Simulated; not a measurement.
**GaN (P6_3mc): Cu_i (void), q = 0**

Wanted: the geometry of Cu_i (void) at charge 0 in GaN (P6_3mc), and the states that it brings. We take a cell of 72 host atoms with 1 Cu put in.

Calculated with an electronic-structure code; plane-wave PAW DFT, r2SCAN; relaxation and single points of a defect supercell.

**1. The starting structure**

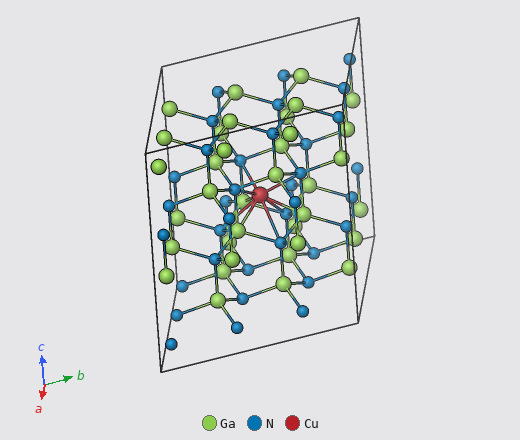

The starting structure, seen slightly off an axis (gallium green, nitrogen blue, copper red). Bonds to atoms that aren't drawn are left out.

The cell holds 73 atoms: 36 Ga, 36 N and 1 Cu. Cell: a = 9.550 Å, b = 9.550 Å, c = 10.368 Å, α = 90.0°, β = 90.0°, γ = 120.0°. It derives from GaN (space group P6_3mc). Nearest the centre at fractional (0.667, 0.667, 0.094): Cu73 at 0.00 Å, N68 at 2.08 Å, Ga70 at 2.08 Å, N60 at 2.08 Å, Ga62 at 2.08 Å, N36 at 2.08 Å, Ga38 at 2.08 Å, N71 at 2.45 Å.

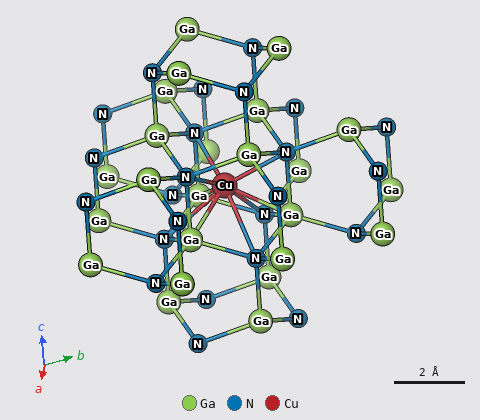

The atoms within 5 Å of the centre.

Structure file:

```xyz
73
Lattice="9.5498 0.0000 0.0000 -4.7749 8.2704 0.0000 0.0000 0.0000 10.3677" Properties=species:S:1:pos:R:3 pbc="T T T"
Ga    1.5916    0.9189    2.5873
Ga    0.0000    1.8379    5.1792
N     1.5916    0.9189    4.5405
N     0.0000    1.8379    1.9486
Ga    1.5916    0.9189    7.7711
Ga    0.0000    1.8379   10.3630
N     1.5916    0.9189    9.7243
N     0.0000    1.8379    7.1324
Ga    0.0000    3.6757    2.5873
Ga   -1.5916    4.5947    5.1792
N     0.0000    3.6757    4.5405
N    -1.5916    4.5947    1.9486
Ga    0.0000    3.6757    7.7711
Ga   -1.5916    4.5947   10.3630
N     0.0000    3.6757    9.7243
N    -1.5916    4.5947    7.1324
Ga   -1.5916    6.4325    2.5873
Ga   -3.1833    7.3515    5.1792
N    -1.5916    6.4325    4.5405
N    -3.1833    7.3515    1.9486
Ga   -1.5916    6.4325    7.7711
Ga   -3.1833    7.3515   10.3630
N    -1.5916    6.4325    9.7243
N    -3.1833    7.3515    7.1324
Ga    4.7749    0.9189    2.5873
Ga    3.1833    1.8379    5.1792
N     4.7749    0.9189    4.5405
N     3.1833    1.8379    1.9486
Ga    4.7749    0.9189    7.7711
Ga    3.1833    1.8379   10.3630
N     4.7749    0.9189    9.7243
N     3.1833    1.8379    7.1324
Ga    3.1833    3.6757    2.5873
Ga    1.5916    4.5947    5.1792
N     3.1833    3.6757    4.5405
N     1.5916    4.5947    1.9486
Ga    3.1833    3.6757    7.7711
Ga    1.5916    4.5947   10.3630
N     3.1833    3.6757    9.7243
N     1.5916    4.5947    7.1324
Ga    1.5916    6.4325    2.5873
Ga    0.0000    7.3515    5.1792
N     1.5916    6.4325    4.5405
N     0.0000    7.3515    1.9486
Ga    1.5916    6.4325    7.7711
Ga    0.0000    7.3515   10.3630
N     1.5916    6.4325    9.7243
N     0.0000    7.3515    7.1324
Ga    7.9582    0.9189    2.5873
Ga    6.3665    1.8379    5.1792
N     7.9582    0.9189    4.5405
N     6.3665    1.8379    1.9486
Ga    7.9582    0.9189    7.7711
Ga    6.3665    1.8379   10.3630
N     7.9582    0.9189    9.7243
N     6.3665    1.8379    7.1324
Ga    6.3665    3.6757    2.5873
Ga    4.7749    4.5947    5.1792
N     6.3665    3.6757    4.5405
N     4.7749    4.5947    1.9486
Ga    6.3665    3.6757    7.7711
Ga    4.7749    4.5947   10.3630
N     6.3665    3.6757    9.7243
N     4.7749    4.5947    7.1324
Ga    4.7749    6.4325    2.5873
Ga    3.1833    7.3515    5.1792
N     4.7749    6.4325    4.5405
N     3.1833    7.3515    1.9486
Ga    4.7749    6.4325    7.7711
Ga    3.1833    7.3515   10.3630
N     4.7749    6.4325    9.7243
N     3.1833    7.3515    7.1324
Cu    3.1833    5.5136    0.9720
```

Known beforehand: the electronic dielectric constant, (5.83, 5.83, 6.02), and the static one, (10.10, 10.10, 11.19), computed on the host (DFPT, PBEsol, on the r2SCAN cell), and a cell off the functional's own equilibrium shifts the ionic part.

The cell's shortest repeat is 9.5 Å.

The total moment is held at 1 μB.

**2. Geometry, r2SCAN**

Each atom starts 0.05 Å or so off its site in a random direction: a symmetric start keeps its symmetry, and would miss off-centre moves and Jahn–Teller distortions. Forces are taken at one point at (¼, ¼, ¼). The electron count is odd, so at least one spin is unpaired; this run locks the moment at 1 μB.

q0_M1.relax/input.yaml reads:

```yaml
crystal:
  lattice:
    - [9.54981763, 0.0, 0.0]
    - [-4.77490882, 8.27038467, 0.0]
    - [0.0, 0.0, 10.36766323]
  atoms:
    - { symbol: Ga, position: [0.22222222, 0.11111111, 0.24955312] }
    - { symbol: Ga, position: [0.11111111, 0.22222222, 0.49955312] }
    - { symbol: "N", position: [0.22222222, 0.11111111, 0.43794688] }
    - { symbol: "N", position: [0.11111111, 0.22222222, 0.18794688] }
    - { symbol: Ga, position: [0.22222222, 0.11111111, 0.74955312] }
    - { symbol: Ga, position: [0.11111111, 0.22222222, 0.99955312] }
    - { symbol: "N", position: [0.22222222, 0.11111111, 0.93794688] }
    - { symbol: "N", position: [0.11111111, 0.22222222, 0.68794688] }
    - { symbol: Ga, position: [0.22222222, 0.44444444, 0.24955312] }
    - { symbol: Ga, position: [0.11111111, 0.55555556, 0.49955312] }
    - { symbol: "N", position: [0.22222222, 0.44444444, 0.43794688] }
    - { symbol: "N", position: [0.11111111, 0.55555556, 0.18794688] }
    - { symbol: Ga, position: [0.22222222, 0.44444444, 0.74955312] }
    - { symbol: Ga, position: [0.11111111, 0.55555556, 0.99955312] }
    - { symbol: "N", position: [0.22222222, 0.44444444, 0.93794688] }
    - { symbol: "N", position: [0.11111111, 0.55555556, 0.68794688] }
    - { symbol: Ga, position: [0.22222222, 0.77777778, 0.24955312] }
    - { symbol: Ga, position: [0.11111111, 0.88888889, 0.49955312] }
    - { symbol: "N", position: [0.22222222, 0.77777778, 0.43794688] }
    - { symbol: "N", position: [0.11111111, 0.88888889, 0.18794688] }
    - { symbol: Ga, position: [0.22222222, 0.77777778, 0.74955312] }
    - { symbol: Ga, position: [0.11111111, 0.88888889, 0.99955312] }
    - { symbol: "N", position: [0.22222222, 0.77777778, 0.93794688] }
    - { symbol: "N", position: [0.11111111, 0.88888889, 0.68794688] }
    - { symbol: Ga, position: [0.55555556, 0.11111111, 0.24955312] }
    - { symbol: Ga, position: [0.44444444, 0.22222222, 0.49955312] }
    - { symbol: "N", position: [0.55555556, 0.11111111, 0.43794688] }
    - { symbol: "N", position: [0.44444444, 0.22222222, 0.18794688] }
    - { symbol: Ga, position: [0.55555556, 0.11111111, 0.74955312] }
    - { symbol: Ga, position: [0.44444444, 0.22222222, 0.99955312] }
    - { symbol: "N", position: [0.55555556, 0.11111111, 0.93794688] }
    - { symbol: "N", position: [0.44444444, 0.22222222, 0.68794688] }
    - { symbol: Ga, position: [0.55555556, 0.44444444, 0.24955312] }
    - { symbol: Ga, position: [0.44444444, 0.55555556, 0.49955312] }
    - { symbol: "N", position: [0.55555556, 0.44444444, 0.43794688] }
    - { symbol: "N", position: [0.44444444, 0.55555556, 0.18794688] }
    - { symbol: Ga, position: [0.55555556, 0.44444444, 0.74955312] }
    - { symbol: Ga, position: [0.44444444, 0.55555556, 0.99955312] }
    - { symbol: "N", position: [0.55555556, 0.44444444, 0.93794688] }
    - { symbol: "N", position: [0.44444444, 0.55555556, 0.68794688] }
    - { symbol: Ga, position: [0.55555556, 0.77777778, 0.24955312] }
    - { symbol: Ga, position: [0.44444444, 0.88888889, 0.49955312] }
    - { symbol: "N", position: [0.55555556, 0.77777778, 0.43794688] }
    - { symbol: "N", position: [0.44444444, 0.88888889, 0.18794688] }
    - { symbol: Ga, position: [0.55555556, 0.77777778, 0.74955312] }
    - { symbol: Ga, position: [0.44444444, 0.88888889, 0.99955312] }
    - { symbol: "N", position: [0.55555556, 0.77777778, 0.93794688] }
    - { symbol: "N", position: [0.44444444, 0.88888889, 0.68794688] }
    - { symbol: Ga, position: [0.88888889, 0.11111111, 0.24955312] }
    - { symbol: Ga, position: [0.77777778, 0.22222222, 0.49955312] }
    - { symbol: "N", position: [0.88888889, 0.11111111, 0.43794688] }
    - { symbol: "N", position: [0.77777778, 0.22222222, 0.18794688] }
    - { symbol: Ga, position: [0.88888889, 0.11111111, 0.74955312] }
    - { symbol: Ga, position: [0.77777778, 0.22222222, 0.99955312] }
    - { symbol: "N", position: [0.88888889, 0.11111111, 0.93794688] }
    - { symbol: "N", position: [0.77777778, 0.22222222, 0.68794688] }
    - { symbol: Ga, position: [0.88888889, 0.44444444, 0.24955312] }
    - { symbol: Ga, position: [0.77777778, 0.55555556, 0.49955312] }
    - { symbol: "N", position: [0.88888889, 0.44444444, 0.43794688] }
    - { symbol: "N", position: [0.77777778, 0.55555556, 0.18794688] }
    - { symbol: Ga, position: [0.88888889, 0.44444444, 0.74955312] }
    - { symbol: Ga, position: [0.77777778, 0.55555556, 0.99955312] }
    - { symbol: "N", position: [0.88888889, 0.44444444, 0.93794688] }
    - { symbol: "N", position: [0.77777778, 0.55555556, 0.68794688] }
    - { symbol: Ga, position: [0.88888889, 0.77777778, 0.24955312] }
    - { symbol: Ga, position: [0.77777778, 0.88888889, 0.49955312] }
    - { symbol: "N", position: [0.88888889, 0.77777778, 0.43794688] }
    - { symbol: "N", position: [0.77777778, 0.88888889, 0.18794688] }
    - { symbol: Ga, position: [0.88888889, 0.77777778, 0.74955312] }
    - { symbol: Ga, position: [0.77777778, 0.88888889, 0.99955312] }
    - { symbol: "N", position: [0.88888889, 0.77777778, 0.93794688] }
    - { symbol: "N", position: [0.77777778, 0.88888889, 0.68794688] }
    - { symbol: Cu, position: [0.666667, 0.666667, 0.09375] }
  host:
    repeats: [3, 3, 2]
    atoms:
      - { symbol: Ga, position: [0.66666667, 0.33333333, 0.49910624] }
      - { symbol: Ga, position: [0.33333333, 0.66666667, 0.99910624] }
      - { symbol: "N", position: [0.66666667, 0.33333333, 0.87589376] }
      - { symbol: "N", position: [0.33333333, 0.66666667, 0.37589376] }
basis:
  ecutwfc: 500
  xc_grid: 2
hamiltonian:
  xc: r2scan
  pseudopotentials: { kind: paw, paw: { folder: soft_1 } }
kpoints:
  mp_grid: { grid: [1, 1, 1], shift: [0.25, 0.25, 0.25] }
magnetization:
  spin_polarized: true
  initial_magnetization: 1
  spin_locking: { lock_magnetization: hard }
scf:
  occupations: { method: fixed }
  max_iter: 60
output:
  forces: true
  charged_corrections:
    epsilon: [5.83, 5.83, 6.02]
    static_epsilon: [10.1, 10.1, 11.19]
    defect_position: [0.666667, 0.666667, 0.09375]
relax:
  f_tol: 0.02
  max_steps: 80
  random_displacement: { amplitude: 0.05, seed: 8201 }
checkpoint:
  write: "../q0_M1.relax.run"
  compress: false
  write_wavefunctions: true
  write_every: 100000
```

The run is started by

```console
$ dft run input.yaml --threads 4 --pin off --max-ram 15073MiB --backend cpu --events-out ev --progress --plain --runs-dir out
```

Numbers of over 12 decimals in the logs are rounded to 6 here.

What it wrote:

```text
[... repeated set-up lines and file paths are left out, and long positions are rounded to six places ...]
Warning: This run holds its total moment fixed (magnetization.spin_locking.lock_magnetization: hard) and mixes its density by anderson or broyden (scf.mixing.algorithm, typed or taken by auto). [...]
Engine: dft, aarch64-unknown-linux-gnu
Pseudopotentials: kind: paw
Pseudopotential: Ga, paw, valence charge 13, recommended cutoff 500 eV (meta_gga), soft_1/Ga.paw
Pseudopotential: N, paw, valence charge 5, recommended cutoff 500 eV (meta_gga), soft_1/N.paw
Pseudopotential: Cu, paw, valence charge 19, recommended cutoff 500 eV (meta_gga), soft_1/Cu.paw
Functional definition: r2SCAN
  parameter k0 = 0.174
  parameter k1 = 0.065
  parameter a1 = 4.9479
  exchange = r2scan_x(k0 = k0, k1 = k1, a1 = a1)
  correlation = r2scan_c
Crystal: 73 atoms, lattice volume = 818.845 Å³
Basis set: ecut = 500 eV, 20899 PW (Γ), exchange–correlation on 144×144×160 points (8 copies of the dense FFT grid, shifted against one another)
Bands: 407, of which v1, the nominal top of the filled ones, is band 334 counted from 1 (333 counted from 0)
Symmetry: 1 space group operations
k-points: 1
Non-local potential: Ga, projectors of the file, l = 0: 2, l = 1: 2, l = 2: 3, l = 3: 1
Non-local potential: N, projectors of the file, l = 0: 2, l = 1: 2, l = 2: 1
Non-local potential: Cu, projectors of the file, l = 0: 3, l = 1: 2, l = 2: 3, l = 3: 1
PAW form: soft (Blöchl's): semilocal exchange-correlation on the pseudo side does not see the compensation charge
PAW frozen core: Ga, regenerated for the run's functional (the file was generated under x = pbe(κ = 0.804, μ = 0.219515), c = pbe(β = 0.066725))
PAW frozen core: N, regenerated for the run's functional (the file was generated under x = pbe(κ = 0.804, μ = 0.219515), c = pbe(β = 0.066725))
PAW frozen core: Cu, regenerated for the run's functional (the file was generated under x = pbe(κ = 0.804, μ = 0.219515), c = pbe(β = 0.066725))
PAW one-centre angular grid: Ga, 590 points (default); XC on 160 Gauss nodes
PAW one-centre angular grid: N, 302 points (default); XC on 160 Gauss nodes
PAW one-centre angular grid: Cu, 590 points (default); XC on 160 Gauss nodes
Initial density: superposition of atomic densities (chi_scale 0.1, normalization cell, long waves kept (reshape's long-wave potential 0.19 eV rms))
Starting moments: Σ|m| = 1 μB on 73 of 73 sites
Initial wavefunctions: pseudopotential atomic-orbital guess
Functional: x = r2scan, c = r2scan; τ floored in thin density (d = 2e-4 eV/Å³)
SCF iter   1: F=—  HF=-156989.710092 eV  |F-HF|=—  |Δ(HF+E_count)|=         —  Δρ=5.79e-2 (↑5.65e-2 ↓5.79e-2)  dr2=8.76e1  dr2_τ=2.55e0  dr2_m=4.04e-2  M=1.000 μB ∫|m|=1.020 μB  β_m=1.20  ethr=3.10e-3  ⟨swp⟩=5.0  Hψ=2168  notcnv=0  defer=142
preconditioner: auto → Resta (q_TF=auto, 2.637 Å⁻¹)  ε∞=4.5  [insulator: Δε(μ)=0.783 eV  Ē_g=17.810 eV  n_scr=242 (ndim 8)  ℏωp=33.3 eV  f_vac=0.000  ε∞_Penn≈4.5]
spin=Collinear: Resta preconditioning applied to the charge; magnetization (m = ρ↑ − ρ↓) channel mixes plain (no charge-response kernel on spin).
SCF iter   2: F=—  HF=-156975.491733 eV  |F-HF|=—  |Δ(HF+E_count)|=    1.42e1  Δρ=3.67e-2 (↑3.67e-2 ↓3.63e-2)  dr2=3.19e1  dr2_τ=1.23e-1  dr2_m=2.65e-3  M=1.000 μB ∫|m|=1.110 μB  β_m=1.20  ethr=3.10e-3  ⟨swp⟩=2.0  Hψ=1541  notcnv=0  defer=132  κ⁻¹=1.0e0(r=1)
SCF iter   3: F=—  HF=-156973.006328 eV  |F-HF|=—  |Δ(HF+E_count)|=    2.49e0  Δρ=1.68e-2 (↑1.64e-2 ↓1.68e-2)  dr2=4.97e0  dr2_τ=2.94e-2  dr2_m=4.09e-3  M=1.000 μB ∫|m|=1.147 μB  β_m=1.20  ethr=3.10e-3  ⟨swp⟩=2.0  Hψ=1340  notcnv=0  defer=141  κ⁻¹=7.8e-2(r=2)
[...]
relax step   8: F+E_penalty+E_count = -156976.48892896 eV  Δ(F+E_penalty+E_count) = -2.346e-4 eV  max|allowed force component| = 2.914e-2 eV/Å  Δτ_max = 0.0184 Å  (11 SCF iters, accepted)
relax step   9: F+E_penalty+E_count = -156976.48951769 eV  Δ(F+E_penalty+E_count) = -5.887e-4 eV  max|allowed force component| = 9.932e-3 eV/Å  Δτ_max = 0.0052 Å  (8 SCF iters, accepted)
NSCF: frozen V_eff on 1 k-points
[...]
SCF 10 converged in 2 iterations: F = -156976.489518 eV  dr2 = 2.21e-8
NSCF: frozen V_eff on 1 k-points
[...]
SCF converged after 2 iterations
Stability not checked: this state was not tested for a lower state beside it, because the mixer in use, unlike msr1, does not test its closes by its own steps (another_mixer; see scf.mixing.algorithm and scf.lower_state_search)
Magnetization: 1.0000 μB (334.0000 up, 333.0000 down)
Absolute magnetization: 1.1583 μB (∫|ρ↑−ρ↓|, with the PAW one-centre terms)
Spin contamination: 0.0023 ħ² per cell (⟨S²⟩ above its minimum at these occupations)
Per-site moments (μB) at R_I (Å): [(0.000347706, 0.799243), (0.00059139, 0.799834), (0.00619778, 0.801350), [... 70 left out ...]
Free energy (F): -156976.489518 eV
Harris-Foulkes:  -156976.489518 eV  (|F-HF|=4.05e-8)
Internal energy: -156976.489518 eV  (E = F + TS)
E sigma→0 (E₀):  -156976.489518 eV
Fermi energy:    13.226740 (↑ 13.226740, ↓ 9.883734) eV
--- Per-component energies (eV) ---
  E_band       = -864.678056
  E_kinetic    = 8937.372632
  E_local      = -57257.123557  (includes V_loc(G=0)·N_el)
  E_nonlocal   = -997.290288
  E_hartree    = 35194.262579
  E_xc         = -4241.417256
  E_vxc        = -5143.744551  (∫ρ·V_xc dr)
  E_paw        = -78929.211735  (= ΣΔE_a)
  E_vpaw       = -17073.738585  (= ΣTr[D̂ρ^β])
  E_aug_tail   = 0.001456  (compensation charges beyond the density's cutoff)
  E_vtau       = 281.315629  (kinetic-family band-sum trace: ∫τ·v_τ [+ j·A + Jᵃ·Aᵃ] dr)
  E_ewald      = -59658.207558
  E_core_change = -24.875792  (= ΣΔE_core)
  E_smearing   = -0.000000  (= −TS)
  E_closure    = -0.000000  (closes the sum)
  Σ components = -156976.489518   (vs F -156976.489518, Δ=0.00e0)
--- Forces (eV/Å), atoms counted from 1 ---
  atom   1  Ga     0.00519193    -0.00250901     0.00550116
  atom   2  Ga     0.00122822    -0.00038962     0.00126806
  [... 33 atoms left out ...]
  atom  36  N     -0.00586903    -0.00708312    -0.00398675
  [... 1 atom left out ...]
  atom  38  Ga    -0.00033808    -0.00609181     0.00404078
  [... 2 atoms left out ...]
  atom  41  Ga     0.00460214    -0.00018095     0.00714213
  [... 18 atoms left out ...]
  atom  60  N      0.00668650    -0.00382285    -0.00278152
  [... 1 atom left out ...]
  atom  62  Ga    -0.00116354    -0.00054518     0.00364472
  [... 2 atoms left out ...]
  atom  65  Ga    -0.00640731    -0.00113404     0.00409845
  [... 2 atoms left out ...]
  atom  68  N      0.00345567     0.00692517     0.00013241
  [... 1 atom left out ...]
  atom  70  Ga     0.00384057     0.00469271    -0.00019953
  atom  71  N      0.00106127     0.00061578    -0.00383041
  [... 1 atom left out ...]
  atom  73  Cu    -0.00222150     0.00029530     0.00595186
  max |Σ_I F_I| component: 6.88e-3 eV/Å
--- Band table (eV) ---
  k-point 0 ↑: bands = ["-105.3030", "-61.2684", "-61.1376", "-61.1347", [... 399 left out ...] "18.8899", "19.0440", "19.1722", "19.3315"]
  k-point 0 ↓: bands = ["-105.3102", "-61.2407", "-61.1576", "-61.1542", [... 399 left out ...] "18.9192", "19.0694", "19.2038", "19.3585"]
--- Relaxed structure (9 steps of the walk, 9 accepted, 0 SCFs on fresh bases) ---
  F+E_penalty+E_count = -156976.48951769 eV   max|allowed force component| = 9.932e-3 eV/Å
  atoms:
    - { symbol: Ga, position: [0.221499, 0.111066, 0.248881] }
    - { symbol: Ga, position: [0.110768, 0.221803, 0.500390] }
    [... 33 atoms left out ...]
    - { symbol: N, position: [0.436529, 0.551051, 0.193326] }
    [... 1 atom left out ...]
    - { symbol: Ga, position: [0.440602, 0.553581, 0.991240] }
    [... 2 atoms left out ...]
    - { symbol: Ga, position: [0.548734, 0.783715, 0.257388] }
    [... 18 atoms left out ...]
    - { symbol: N, position: [0.780850, 0.551503, 0.193247] }
    [... 1 atom left out ...]
    - { symbol: Ga, position: [0.778547, 0.553530, 0.991166] }
    [... 2 atoms left out ...]
    - { symbol: Ga, position: [0.901385, 0.783546, 0.257270] }
    [... 2 atoms left out ...]
    - { symbol: N, position: [0.781546, 0.896193, 0.193424] }
    [... 1 atom left out ...]
    - { symbol: Ga, position: [0.779027, 0.892545, 0.991317] }
    - { symbol: N, position: [0.893758, 0.780435, 0.931211] }
    [... 1 atom left out ...]
    - { symbol: Cu, position: [0.665978, 0.666913, 0.128036] }
```

Elapsed: 9.7 min, on 4 threads of Arm Neoverse V2, shared host; peak memory 5.1 GiB; 38 min of CPU time.

Relaxation path:

| step | energy less that of the first step (eV) | largest force component (eV/Å) |
| --- | --- | --- |
| 1 | 0.0000 | 5.1316 |
| 2 | -2.6560 | 2.0512 |
| 3 | -3.4476 | 0.4239 |
| 4 | -3.4953 | 0.1171 |
| 5 | -3.5002 | 0.0471 |
| 6 | -3.5012 | 0.0912 |
| 7 | -3.5032 | 0.0214 |
| 8 | -3.5034 | 0.0291 |
| 9 | -3.5040 | 0.0099 |

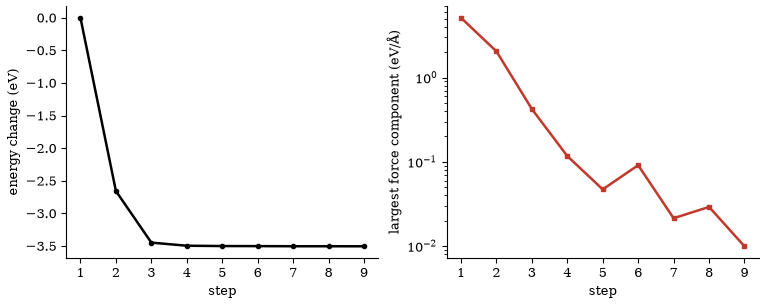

Energy and largest force along the relaxation.

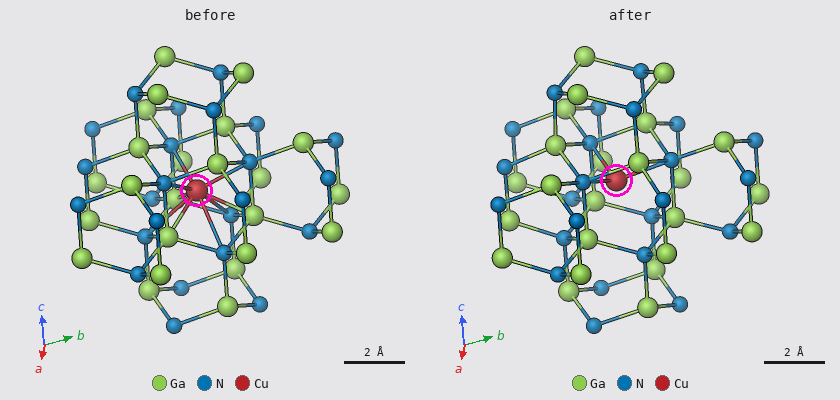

Before and after: the atoms that start within 5 Å of the centre. Cu73, which moves most, is ringed if it is among them.

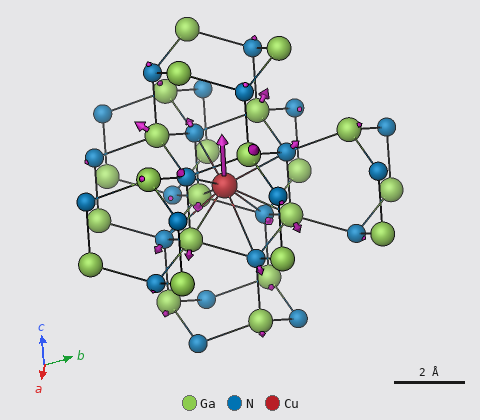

Displacements in the relaxation from the typed sites near the centre, exaggerated, the mean shift taken out; the longest in the cell stands for 0.36 Å.

The atoms that moved most (Å, from the sites as typed, ahead of the random displacement, the mean shift of all atoms taken out):

```
atom      dx      dy      dz  length
Cu73  -0.005   0.005   0.355   0.355
Ga65   0.095   0.051   0.080   0.134
Ga33   0.003  -0.107   0.080   0.133
Ga41  -0.091   0.052   0.081   0.132
Ga70  -0.003   0.033  -0.086   0.092
Ga38  -0.025  -0.013  -0.086   0.091
Ga62   0.020  -0.014  -0.087   0.090
 N39  -0.002  -0.048  -0.075   0.089
```

The largest force component ends at 0.0099 eV/Å, within the tolerance of 0.02 eV/Å. The energy fell by 3.50 eV, counted from the randomly displaced start.

Neighbours of Cu73 at the end:

```csv
atom,distance (Å)
N68,2.014
N36,2.015
N60,2.021
Ga38,2.342
Ga70,2.343
Ga62,2.346
Ga41,2.355
Ga65,2.363
Ga33,2.366
```

[end of part 1 of 2]

[Logs are printed without paths, hosts, clocks, repeated set-up lines and the standing remarks that a program may print on its own settings, such as how far it seeks lower states.]

[Hosts, paths, dates, database ids (printed as entryN), source tags and the programs' standing remarks are cut or masked in the printed files.]

[A defect's name tells the site on which it was built; relaxed atoms can leave that site.]

[For some hosts the program warned that the k-mesh of the response run may be too coarse for force constants and the static dielectric constant; such warnings are not shown here.]
